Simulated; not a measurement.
## λ, α²F and ρ(T) of HfB2 (P6/mmm)

Question: is the lattice of HfB2 (P6/mmm) stable, and if so, what are its coupling constant and resistivity?

Main program and level: unnamed code; DFT PBE, scalar-relativistic, plane waves, PAW; PAW set soft_1.

## (1) Starting point

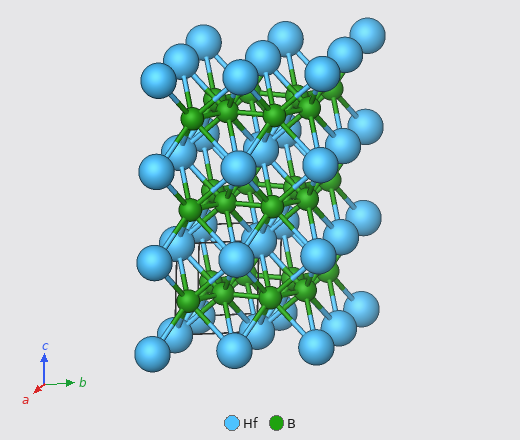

Start, viewed slightly off an axis; hafnium blue, boron green. 2×2×3 cells are drawn. Some periodic images of atoms are drawn too.

As a file:

```cif
data_structure
_symmetry_space_group_name_H-M 'P 1'
_symmetry_Int_Tables_number 1
_cell_length_a 3.1400
_cell_length_b 3.1400
_cell_length_c 3.4800
_cell_angle_alpha 90.000
_cell_angle_beta 90.000
_cell_angle_gamma 120.000
_cell_volume 29.71
loop_
_atom_site_label
_atom_site_type_symbol
_atom_site_fract_x
_atom_site_fract_y
_atom_site_fract_z
_atom_site_occupancy
Hf1 Hf 0.00000 0.00000 0.00000 1
B2 B 0.33333 0.66667 0.50000 1
B3 B 0.66667 0.33333 0.50000 1
```

## (2) Relaxing cell and atoms

Lattice constant and positions set the bands and the force constants, so the cell is relaxed first.

input.yaml reads:

```yaml
crystal:
  lattice:
    - [3.14, 0.0, 0.0]
    - [-1.57, 2.7193197679, 0.0]
    - [0.0, 0.0, 3.48]
  atoms:
    - { symbol: Hf, position: [0.0, 0.0, 0.0] }
    - { symbol: B, position: [0.3333333333, 0.6666666667, 0.5] }
    - { symbol: B, position: [0.6666666667, 0.3333333333, 0.5] }
kpoints:
  mp_grid: { grid: [12, 12, 8] }
hamiltonian:
  xc: pbe
  pseudopotentials: { kind: paw, paw: { folder: soft_1 } }
scf:
  occupations: { method: gaussian, width: 0.1 }
output:
  forces: true
  stress: true
  eigenvalues: true
relax:
  adjacent_minimum: "off"
  f_tol: 0.005
  max_steps: 80
  cell: { stress_tol: 0.05 }
```

On the command line:

```bash
$ dft run input.yaml --threads 16 --pin off --max-ram 92160MiB --backend cuda --events-out ev --progress --plain --runs-dir out --max-vram 78GiB
```

Numbers of over 12 decimals in the logs are rounded to 6 here.

What it wrote:

```text
Engine: dft, aarch64-unknown-linux-gnu
Pseudopotentials: kind: paw
Pseudopotential: Hf, paw, valence charge 26, recommended cutoff 420 eV (normal), soft_1/Hf.paw
Pseudopotential: B, paw, valence charge 3, recommended cutoff 420 eV (normal), soft_1/B.paw
Functional definition: PBE
  parameter kappa = 0.804
  parameter beta = 0.066725
  exchange = pbe_x(kappa = kappa, mu = beta*pi^2/3)
  correlation = pbe_c(beta = beta)
[...]
Crystal: 3 atoms, lattice volume = 29.715 Å³
Basis set: ecut = 420 eV, 563 PW (Γ), exchange–correlation on 48×48×48 points (8 copies of the dense FFT grid, shifted against one another)
Bands: 20, of which v1, the nominal top of the filled ones, is band 16 counted from 1 (15 counted from 0)
Symmetry: 24 space group operations
Space group: P6/mmm (ITA 191), of the structure as read, at distance tolerance 3.1e-5 Å
k-points: 95 of 1152
Non-local potential: Hf, projectors of the file, l = 0: 3, l = 1: 2, l = 2: 2, l = 3: 3
Non-local potential: B, projectors of the file, l = 0: 2, l = 1: 2, l = 2: 1
PAW form: soft (Blöchl's): semilocal exchange-correlation on the pseudo side does not see the compensation charge
PAW one-centre angular grid: Hf, 590 points (default); XC on 64 Gauss nodes
PAW one-centre angular grid: B, 110 points (default); XC on 64 Gauss nodes
Initial density: superposition of atomic densities (chi_scale 0.1, normalization cell, long waves kept (reshape's long-wave potential 0.00 eV rms))
Initial wavefunctions: pseudopotential atomic-orbital guess
[...]
Functional: x = pbe(κ = 0.804, μ = 0.219515), c = pbe(β = 0.066725)
SCF iter   1: F=—  HF=-16037.753280 eV  |F-HF|=—  |Δ(HF+E_count)|=         —  Δρ=6.71e-2  dr2=2.15e0  ethr=3.10e-3  ⟨swp⟩=3.8  Hψ=7634  notcnv=0
preconditioner: auto → none  [insulator: Δε(μ)=0.290 eV  Ē_g=16.654 eV  σ=0.100 eV  W_gap=0.65  n_scr=8 (ndim 8)  ℏωp=37.3 eV  f_vac=0.000  D(μ)=0.24/eV (n_scr^D=0)  ε∞_Penn≈6.0]
SCF iter   2: F=—  HF=-16037.170894 eV  |F-HF|=—  |Δ(HF+E_count)|=   5.82e-1  Δρ=2.65e-2  dr2=3.10e-1  ethr=3.10e-3  ⟨swp⟩=3.0  Hψ=4614  notcnv=0
[...]
SCF iter   8: F=-16037.064684 eV  HF=-16037.064684 eV  |F-HF|=6.07e-9  |Δ(HF+E_count)|=   9.03e-8  Δρ=5.51e-6  dr2=8.11e-9  ethr=3.13e-10  ⟨swp⟩=4.6  Hψ=7269  notcnv=0
SCF 1 converged in 8 iterations: F = -16037.064684 eV  dr2 = 8.11e-9
  greatest PAW one-centre occupation: 0.998 electrons in one spin orbital (limit 2), on the Hf atom at site 0 (counted from 0), in its partial waves of l = 0
relax step   1: F+E_penalty+E_count = -16037.06468368 eV  Δ(F+E_penalty+E_count) = +0.000e0 eV  max|allowed force component| = 1.480e-16 eV/Å  Δτ_max = 0.0000 Å  P = +1.320 GPa  Ω = 29.715 Å³  (8 SCF iters, dr2 threshold 1.00e-7 eV, accepted)
[...]
Crystal: 3 atoms, lattice volume = 29.938 Å³
[...]
iter 1 solved again at ethr=9.42e-7 eV; its pass at ethr=3.10e-3 eV (dr2=3.02e-4 eV) is discarded
SCF iter   1: F=—  HF=-16037.064935 eV  |F-HF|=—  |Δ(HF+E_count)|=         —  Δρ=7.96e-4  dr2=3.16e-4  ethr=9.42e-7  ⟨swp⟩=2.0  Hψ=10502  notcnv=0
preconditioner: auto → none  [insulator: Δε(μ)=0.167 eV  Ē_g=17.454 eV  σ=0.100 eV  W_gap=0.55  n_scr=8 (ndim 8)  ℏωp=37.2 eV  f_vac=0.000  D(μ)=0.14/eV (n_scr^D=0)  ε∞_Penn≈5.5]
SCF iter   2: F=—  HF=-16037.064913 eV  |F-HF|=—  |Δ(HF+E_count)|=   2.22e-5  Δρ=3.30e-4  dr2=5.52e-5  ethr=9.42e-7  ⟨swp⟩=2.0  Hψ=3238  notcnv=0
[...]
SCF iter   4: F=-16037.064952 eV  HF=-16037.064952 eV  |F-HF|=3.10e-7  |Δ(HF+E_count)|=   1.49e-7  Δρ=4.17e-5  dr2=2.71e-7  ethr=9.37e-10  ⟨swp⟩=6.5  Hψ=11435  notcnv=0
SCF 2 converged in 4 iterations: F = -16037.064952 eV  dr2 = 2.71e-7
relax step   2: F+E_penalty+E_count = -16037.06495158 eV  Δ(F+E_penalty+E_count) = -2.679e-4 eV  max|allowed force component| = 1.604e-16 eV/Å  Δτ_max = 0.0000 Å  P = -0.489 GPa  Ω = 29.938 Å³  energy of the carried Pulay correction = -1.822e-4 eV  (4 SCF iters, dr2 threshold 3.00e-7 eV, accepted)
[...]
Crystal: 3 atoms, lattice volume = 29.884 Å³
[...]
iter 1 solved again at ethr=5.97e-8 eV; its pass at ethr=3.10e-3 eV (dr2=1.91e-5 eV) is discarded
[...]
SCF iter   4: F=-16037.065213 eV  HF=-16037.065213 eV  |F-HF|=2.00e-9  |Δ(HF+E_count)|=   2.49e-7  Δρ=1.95e-5  dr2=3.00e-8  ethr=9.37e-10  ⟨swp⟩=6.0  Hψ=11045  notcnv=0
SCF 3 converged in 4 iterations: F = -16037.065213 eV  dr2 = 3.00e-8
relax step   3: F+E_penalty+E_count = -16037.06521255 eV  Δ(F+E_penalty+E_count) = -2.610e-4 eV  max|allowed force component| = 1.480e-16 eV/Å  Δτ_max = 0.0000 Å  P = -0.105 GPa  Ω = 29.884 Å³  energy of the carried Pulay correction = -1.430e-4 eV  (4 SCF iters, dr2 threshold 3.00e-7 eV, accepted)
[...]
relax step   4: F+E_penalty+E_count = -16037.06523898 eV  Δ(F+E_penalty+E_count) = -2.643e-5 eV  max|allowed force component| = 1.789e-16 eV/Å  Δτ_max = 0.0000 Å  P = +0.001 GPa  Ω = 29.873 Å³  energy of the carried Pulay correction = -1.321e-4 eV  (3 SCF iters, dr2 threshold 9.62e-8 eV, accepted)
[...]
iter 1 solved again at ethr=4.56e-9 eV; its pass at ethr=3.10e-3 eV (dr2=1.46e-6 eV) is discarded
SCF iter   1: F=—  HF=-16037.065352 eV  |F-HF|=—  |Δ(HF+E_count)|=         —  Δρ=1.65e-4  dr2=2.45e-7  ethr=4.56e-9  ⟨swp⟩=4.0  Hψ=14533  notcnv=0
SCF iter   2: F=—  HF=-16037.065373 eV  |F-HF|=—  |Δ(HF+E_count)|=   2.17e-5  Δρ=8.29e-5  dr2=8.32e-8  ethr=7.66e-10  ⟨swp⟩=2.0  Hψ=3421  notcnv=0
SCF iter   3: F=—  HF=-16037.065376 eV  |F-HF|=—  |Δ(HF+E_count)|=   3.05e-6  Δρ=3.93e-5  dr2=1.90e-8  ethr=2.60e-10  ⟨swp⟩=2.0  Hψ=3315  notcnv=0
SCF iter   4: F=—  HF=-16037.065377 eV  |F-HF|=—  |Δ(HF+E_count)|=   8.81e-7  Δρ=4.12e-6  dr2=2.61e-10  ethr=5.94e-11  ⟨swp⟩=2.0  Hψ=3039  notcnv=0
SCF iter   5: F=-16037.065377 eV  HF=-16037.065377 eV  |F-HF|=3.06e-10  |Δ(HF+E_count)|=   9.27e-9  Δρ=7.87e-7  dr2=1.85e-11  ethr=1.00e-12  ⟨swp⟩=7.9  Hψ=11921  notcnv=0
SCF 5 converged in 5 iterations: F = -16037.065377 eV  dr2 = 1.85e-11
relax step   5: F+E_penalty+E_count = -16037.06537731 eV  Δ(F+E_penalty+E_count) = -1.383e-4 eV  max|allowed force component| = 1.419e-16 eV/Å  Δτ_max = 0.0000 Å  P = +0.007 GPa  Ω = 29.873 Å³  stress off target by 7.82e-3 GPa  SCF on the basis re-selected at this cell (its energy is not comparable with the rows above)  (5 SCF iters)
basis re-selected at this cell: Δ(F+E_penalty+E_count) = -1.383e-4 eV, ΔP = +0.006 GPa vs the last step (what re-selecting the basis moved, of the pressure what is left beyond the Pulay correction that the steps carried, after the strain that the cell walked since its last selection, with what the two solves' SCF thresholds leave and, on support functions, any second-order correction that the steps lacked; it is no m [...]
SCF converged after 5 iterations
Free energy (F): -16037.065377 eV
Harris-Foulkes:  -16037.065377 eV  (|F-HF|=3.06e-10)
Internal energy: -16037.064681 eV  (E = F + TS)
E sigma→0 (E₀):  -16037.065029 eV
Entropy (-TS):   -0.000696 eV (-0.232 meV/atom)
Fermi energy:    19.038526 eV
--- Per-component energies (eV) ---
  E_band       = 82.317239
  E_kinetic    = 510.617752
  E_local      = -6530.548505  (includes V_loc(G=0)·N_el)
  E_nonlocal   = 75.129794
  E_hartree    = 3214.149382
  E_xc         = -334.390982
  E_vxc        = -335.224683  (∫ρ·V_xc dr)
  E_paw        = -7854.460480  (= ΣΔE_a)
  E_vpaw       = -65.956000  (= ΣTr[D̂ρ^β])
  E_aug_tail   = 0.000111  (compensation charges beyond the density's cutoff)
  E_ewald      = -5117.561753
  E_smearing   = -0.000696  (= −TS)
  E_closure    = -0.000000  (closes the sum)
  Σ components = -16037.065377   (vs F -16037.065377, Δ=0.00e0)
--- Forces (eV/Å), atoms counted from 1 ---
  atom   1  Hf     0.00000000     0.00000000     0.00000000
  atom   2  B      0.00000000    -0.00000000     0.00000000
  atom   3  B     -0.00000000     0.00000000     0.00000000
  max |Σ_I F_I| component: 1.85e-17 eV/Å
--- Stress (GPa, compression-positive) ---
        0.007816      -0.000000       0.000000
        0.000000       0.007816       0.000000
        0.000000       0.000000       0.006442
  P = ⅓ Tr σ = 0.0074 GPa (0.074 kbar)
--- Band table (eV; the first three rows and the last of 95) ---
  k-point 0: bands = [... 12 lower, 16.0718, 16.1902, 16.1902, 16.3244, 23.0580, 23.0580, 23.6705, 23.6705]
  k-point 1: bands = [... 12 lower, 14.5855, 16.3492, 16.3492, 17.7278, 21.7424, 21.7424, 23.1631, 23.1631]
  k-point 2: bands = [... 12 lower, 12.9501, 16.8081, 16.8081, 19.2141, 20.4649, 20.4649, 21.9914, 21.9914]
  k-point 94: bands = [... 12 lower, 10.0003, 13.5806, 15.9145, 15.9145, 23.4702, 24.4632, 25.9254, 25.9254]
--- Relaxed structure (4 steps of the walk, 4 accepted, 1 SCFs on fresh bases) ---
  F+E_penalty+E_count = -16037.06537731 eV   max|allowed force component| = 1.419e-16 eV/Å   (the final SCF, on the basis selected at the relaxed cell)
  cell:  # Å, volume = 29.8730 Å³
    - [3.143980, 0.0, 0.0]
    - [-1.571990, 2.722767, 0.0]
    - [0.0, 0.0, 3.489709]
  atoms:
    - { symbol: Hf, position: [0, 0, 0.0] }
    - { symbol: B, position: [0.333333, 0.666667, 0.500000] }
    - { symbol: B, position: [0.666667, 0.333333, 0.500000] }
```

It took 3 s on 1 × NVIDIA GB200 with 16 threads of Arm Neoverse V2, shared host; peak memory 1.1 GiB; 9 s of CPU time.

Step by step:

| step | energy less that of the first step (eV) | largest force component (eV/Å) | pressure (GPa) | volume (Å³) |
| --- | --- | --- | --- | --- |
| 1 | 0.0000 | 0.0000 | 1.32 | 29.71 |
| 2 | -0.0003 | 0.0000 | -0.49 | 29.94 |
| 3 | -0.0005 | 0.0000 | -0.11 | 29.88 |
| 4 | -0.0006 | 0.0000 | 0.00 | 29.87 |
| 5* | -0.0007 | 0.0000 | 0.01 | 29.87 |

Relaxation steps marked * repeat the geometry before them on a plane-wave basis chosen anew for their cell, so energy and pressure can jump there.

The run keeps the 24 symmetry operations that it works with, so distortions that break them were not tested.

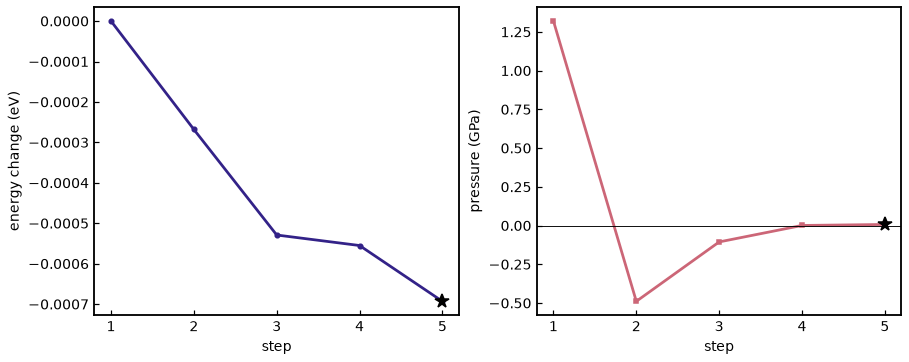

Energy and pressure along the relaxation. Stars mark steps on a basis chosen anew.

```csv
"conventional cell, symmetrised",before,after,change
a (Å),3.140,3.144,+0.1 %
b (Å),3.140,3.144,+0.1 %
c (Å),3.480,3.490,+0.3 %
volume (Å³/atom),9.90,9.96,+0.5 %
```

The relaxed structure:

```
Hf B
1.0
     3.14398    0.00000    0.00000
    -1.57199    2.72277    0.00000
     0.00000    0.00000    3.48971
Hf B
1 2
Direct
  0.00000 0.00000 0.00000
  0.33333 0.66667 0.50000
  0.66667 0.33333 0.50000
```

Numbers from this step:

```
pressure          : 0.007358 GPa
volume per atom   : 9.958 Å³/atom
metallic on mesh  : yes
gap on the k-mesh : 0 eV
```

The largest force is now zero by symmetry and the largest stress component 0.0078 GPa.

## (3) Relaxing tightly for phonons

No force is left; the cell is relaxed once more with another smearing and tight thresholds.

input.yaml, the sections that differ from step 2:

```yaml
crystal:
  lattice:
    - [3.1439804337, 0.0, 0.0]
    - [-1.5719902168, 2.7227669246, 0.0]
    - [0.0, 0.0, 3.489709352]
  atoms:
    - { symbol: Hf, position: [0.0, 0.0, 0.0] }
    - { symbol: B, position: [0.3333333333, 0.6666666667, 0.5] }
    - { symbol: B, position: [0.6666666667, 0.3333333333, 0.5] }
scf:
  occupations: { method: methfessel_paxton, width: 0.2 }
relax:
  adjacent_minimum: "off"
  f_tol: 0.001
  max_steps: 60
  cell: { stress_tol: 0.01 }
# kpoints, hamiltonian, output: as in step 2
```

What it wrote:

```text
[the first part of the log is left out]
  E_vxc        = -335.223624  (∫ρ·V_xc dr)
  E_paw        = -7854.459784  (= ΣΔE_a)
  E_vpaw       = -65.954323  (= ΣTr[D̂ρ^β])
  E_aug_tail   = 0.000111  (compensation charges beyond the density's cutoff)
  E_ewald      = -5117.491781
  E_smearing   = 0.000560  (= −TS)
  E_closure    = 0.000000  (closes the sum)
  Σ components = -16037.064834   (vs F -16037.064834, Δ=0.00e0)
[...]
--- Stress (GPa, compression-positive) ---
       -0.001752       0.000000       0.000000
        0.000000      -0.001752      -0.000000
        0.000000      -0.000000      -0.000631
  P = ⅓ Tr σ = -0.0014 GPa (-0.014 kbar)
--- Band table (eV; the first three rows and the last of 95) ---
[...]
--- Relaxed structure (3 steps of the walk, 3 accepted, 1 SCFs on fresh bases) ---
[...]
cell:  # Å, volume = 29.8739 Å³
    - [3.143912, -2.8866991745966573e-11, 0]
    - [-1.571956, 2.722708, 0]
    - [0, 0.0, 3.489959]
  atoms:
    - { symbol: Hf, position: [0, 0, 0] }
    - { symbol: B, position: [0.333333, 0.666667, 0.5] }
    - { symbol: B, position: [0.666667, 0.333333, 0.5] }
```

Wall time 2.6 s (1 × NVIDIA GB200 with 16 threads); peak memory 1 GiB.

Little changed from the start: no atom moved by 0.005 Å and no cell edge by 0.1 %.

This step gave:

```
pressure : -0.001378 GPa
```

The largest force is now zero by symmetry and the largest stress component 0.0018 GPa, small enough for phonons.

[end of part 1 of 3]

[Logs are printed without paths, hosts, clocks, repeated set-up lines and the standing remarks that a program may print on its own settings, such as how far it seeks lower states.]

[Hosts, paths, dates, database ids (printed as entryN), source tags and the programs' standing remarks are cut or masked in the printed files.]
